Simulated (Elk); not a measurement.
## Magnetic state of Fe2B from several starts

Does Fe2B prefer parallel or opposed moments, or none?

Program: Elk 11.2.3 (patched build). Level of theory: PBE; all-electron APW+lo, Dirac cores, scalar-relativistic bands. Results are calculated unless marked as measured.

Experimental background.

For Fe2B, tetragonal CuAl2-type (quoted from earlier experiment), “Structural transformation and magnetic properties of (Fe0.7Co0.3)2B alloys doped with 5d elements: A combined first-principles and experimental study” (2021, arxiv:2104.13724) quotes earlier work: moment (total moment per 3d atom) about 1.9 μB [rounded literature value quoted in introduction; per 3d atom, temperature not stated].

This is a report of a sequence of runs, with most program output left out.

The database entry behind the starting cell differs from later determinations by our own check (0.1 to 0.3 % short, probably kX units), so it need not match the best structure at ambient conditions.

**1. Starting point**

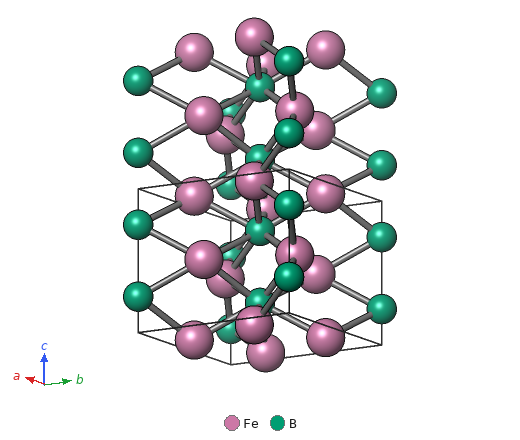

Start, viewed from a free direction; iron pink, boron teal. 1×1×2 cells are drawn. This picture shows the conventional cell, with its axes. Some periodic images of atoms are drawn too.

**2. Order 1, typed as ferro ++++**

Parallel moments need no larger cell; this start tests for a ferromagnetic state only.

Moments are seeded by fields in the spheres (the last three columns under atoms), set against the wanted direction and reduced each loop.

File elk.in:

```
tasks
  0

xctype
  20

rgkmax
  7.0

nempty
  8

swidth
  0.003675

reducebf
  0.5

epsengy
  1e-05

maxscl
  100

lmaxi
  3

spinpol
  .true.

sppath
  './'

avec
  -4.81785675473 4.81785675473 4.00621938421
  4.81785675473 -4.81785675473 4.00621938421
  4.81785675473 4.81785675473 -4.00621938421

atoms
  2
  'Fe.in'
  4
  0.1670000000 0.6670000000 0.8340000000   0.000000 0.000000 -0.140000
  0.3330000000 0.1670000000 0.5000000000   0.000000 0.000000 -0.140000
  0.8330000000 0.3330000000 0.1660000000   0.000000 0.000000 -0.140000
  0.6670000000 0.8330000000 0.5000000000   0.000000 0.000000 -0.140000
  'B.in'
  2
  0.7500000000 0.7500000000 0.0000000000   0.000000 0.000000 0.000000
  0.2500000000 0.2500000000 0.0000000000   0.000000 0.000000 0.000000

ngridk
  12 12 12
```

The run is started by

```
OMP_NUM_THREADS=4 elk
```

Run time: 20 min. Hardware: 4 threads of Arm Neoverse V2, shared host; peak memory 0.58 GiB.

Spin moment in the muffin-tin sphere by atom:

```tsv
atom	spin moment in the muffin-tin sphere (μB)
Fe1	1.96
Fe2	1.96
Fe3	1.96
Fe4	1.96
B5	-0.12
B6	-0.12
```

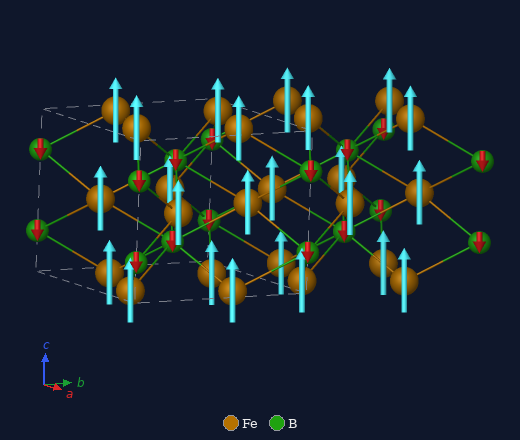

Spin moment in the muffin-tin sphere as arrows, the longest 1.96 μB. Up and down stand for the sign. Arrows give size and sign along the axis of quantisation, drawn up and down the page. Each arrow also spans its atom, so small moments look longer than they are. The two directions have two colours. 1×2×1 conventional cells are drawn. Some periodic images of atoms are drawn too.

This step gave:

```yaml
density_of_states_at_the_fermi_level: 4.631 states/eV/cell
moment_between_the_spheres: -0.1456 μB
magnetization: 7.445 μB
final_state: ferromagnetic
```

After 22 cycles the largest moment stands at 1.96 μB.

**3. Order 2, typed as antiferro ++--**

Another pattern of signs weighs the neighbour shells otherwise.

Changes to elk.in since step 2:

```diff
@@ -44,4 +44,4 @@
   0.3330000000 0.1670000000 0.5000000000   0.000000 0.000000 -0.140000
-  0.8330000000 0.3330000000 0.1660000000   0.000000 0.000000 -0.140000
-  0.6670000000 0.8330000000 0.5000000000   0.000000 0.000000 -0.140000
+  0.8330000000 0.3330000000 0.1660000000   0.000000 0.000000 0.140000
+  0.6670000000 0.8330000000 0.5000000000   0.000000 0.000000 0.140000
   'B.in'
```

The run is started by

```
OMP_NUM_THREADS=4 elk
```

It took 51 min on 4 threads; peak memory 0.71 GiB.

Spin moment in the muffin-tin sphere by atom:

```tsv
atom	spin moment in the muffin-tin sphere (μB)
Fe1	0.920
Fe2	0.920
Fe3	-0.920
Fe4	-0.920
B5	0.000
B6	0.000
```

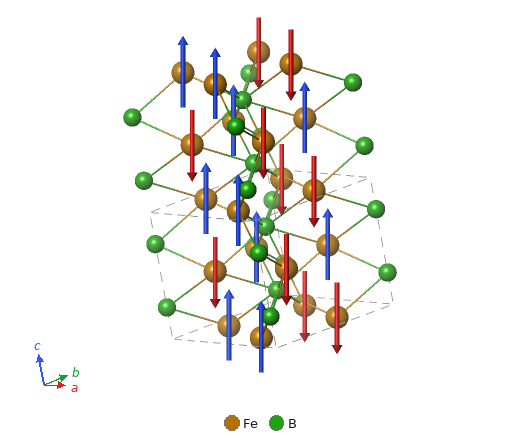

Spin moment in the muffin-tin sphere as arrows, the longest 0.920 μB. Up and down stand for the sign. Arrows give size and sign along the axis of quantisation, drawn up and down the page. The two directions have two colours. 1×1×2 conventional cells are drawn. Some periodic images of atoms are drawn too.

Read from the output:

- density of states at the Fermi level: 11.02 states/eV/cell
- moment between the spheres: 0 μB
- magnetization: 0 μB
- final state: antiferromagnetic

It lies 189 meV a seeded atom over the first start, and its largest moment is 0.920 μB against 1.96 μB.

**4. Start 3: no spin polarisation**

A run without seeds gives the energy of the state without moments.

File elk.in:

```
tasks
  0

xctype
  20

rgkmax
  7.0

nempty
  8

swidth
  0.003675

epsengy
  1e-05

maxscl
  100

lmaxi
  3

sppath
  './'

avec
  -4.81785675473 4.81785675473 4.00621938421
  4.81785675473 -4.81785675473 4.00621938421
  4.81785675473 4.81785675473 -4.00621938421

atoms
  2
  'Fe.in'
  4
  0.1670000000 0.6670000000 0.8340000000   0.000000 0.000000 0.000000
  0.3330000000 0.1670000000 0.5000000000   0.000000 0.000000 0.000000
  0.8330000000 0.3330000000 0.1660000000   0.000000 0.000000 0.000000
  0.6670000000 0.8330000000 0.5000000000   0.000000 0.000000 0.000000
  'B.in'
  2
  0.7500000000 0.7500000000 0.0000000000   0.000000 0.000000 0.000000
  0.2500000000 0.2500000000 0.0000000000   0.000000 0.000000 0.000000

ngridk
  12 12 12
```

The run is started by

```
OMP_NUM_THREADS=4 elk
```

It took 1.7 min on 4 threads; peak memory 0.27 GiB; 6.8 min of CPU time.

This step gave:

| Property | Result |
| --- | --- |
| density of states at the Fermi level | 12.10 states/eV/cell |
| final state | non-magnetic (no spin polarisation) |

It lies 193 meV a seeded atom over the first start.

**5. Ranking**

These are free energies at a smearing of 0.1 eV, so its entropy term is in the differences. They are divided by the number of seeded atoms, so that cells of unlike size compare.

Orders:

```tsv
start	final state	typed order kept	energy over the lowest (meV a seeded atom)	largest sphere moment (μB)	net moment (μB a primitive cell)	DOS at the Fermi level (states/eV a primitive cell)	mesh matched	CPU time (s)
ferro ++++	ferromagnetic	yes	0	1.957	7.445	4.631	yes	4731
antiferro ++--	antiferromagnetic	yes	189.2	0.9198	0	11.02	yes	12113
no spin polarisation	non-magnetic	-	193.1	0	0	12.1	yes	410.2
```

**6. Outcome**

```yaml
lowest_state_found: ferromagnetic (typed ferro ++++)
largest_site_moment: 1.96 μB
next_state: antiferromagnetic, 189 meV a seeded atom higher
energy_gained_by_spin_polarisation: 193 meV a seeded atom
```

In words: The lowest state found is ferromagnetic, reached from the start ferro ++++, with moments up to 1.96 μB. The next state costs 189 meV a seeded atom. This is the lowest of 3 finished starts, no proof of the ground state. A measured saturation moment is set beside the cell's net spin moment, without the orbital part, divided by the number of magnetic atoms.

Computed beside measured:

| quantity | measured | PBE |
| --- | --- | --- |
| moment (Fe) (μB) | 1.9 | 1.86 (-2.0 %) |

Measured values from arxiv:2104.13724 (2021).

**Verdict.** The moment is off by -2.0 %. No cell relaxation is part of this session.

[Logs and program files are shortened in this print: banners, set-up blocks, solver, clock and traceback lines can be left out without a mark of their own.]

[Logs are printed without paths, hosts, clocks, repeated set-up lines and the standing remarks that a program may print on its own settings, such as how far it seeks lower states.]

[Hosts, paths, dates, database ids (printed as entryN), source tags and the programs' standing remarks are cut or masked in the printed files.]

[Where a cell is said to come from a database of computed structures, the database is the Materials Project.]
